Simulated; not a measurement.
# CsGeBr₃: valence photoemission at five photon energies

CsGeBr₃ (space group R3m, No. 160), with a = 7.939 Å and c = 10.005 Å. Calculated with the LDA functional (a plane-wave cutoff of 420 eV and 6 × 6 × 6 k-points); the density of states was taken on 8 × 8 × 8 k-points. Each shell's density of states is weighted with its atomic cross section and broadened (Gaussian of 0.6 eV, Lorentzian of 0.05 eV growing by 0.03 eV per eV of depth).

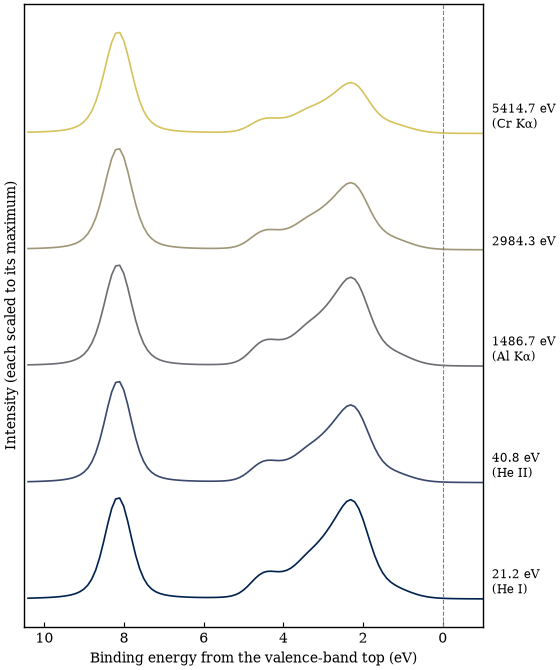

Shares of the plotted intensity:

```
    photon energy  Br 4p (%)  Cs 5p (%)  Ge 4s (%)
   21.2 eV (He I)         68         31          0
  40.8 eV (He II)         60         35          2
1486.7 eV (Al Kα)         61         29          6
        2984.3 eV         54         34          7
5414.7 eV (Cr Kα)         47         39          8
```

Ge 4s gives 0 % of the plotted intensity at 21.2 eV and 8 % at 5414.7 eV. Other strong lines lie outside the plot: Br 4s at 14.8 eV (with 1486.7, 2984.3 and 5414.7 eV photons) and Ge 3d at 24.9 eV (with 1486.7 eV photons). Measured levels of such inner shells lie deeper.

The levels are Kohn–Sham ones, so measured peaks can lie elsewhere, and satellites and background are missing. Spin–orbit coupling is left out; it splits the Cs 5p level in two, over 1 eV apart. The structure is taken as given: this run doesn't tell whether it is the form that the compound takes at room conditions.

Cost of the run (SCF, bands and DOS, LDA, CsGeBr3, 5 atoms, k-mesh 6×6×6, cutoff 420 eV, dense mesh 8×8×8): 14 s of wall time on 4 threads of Intel Xeon at 2.60GHz (Ice Lake), shared host.
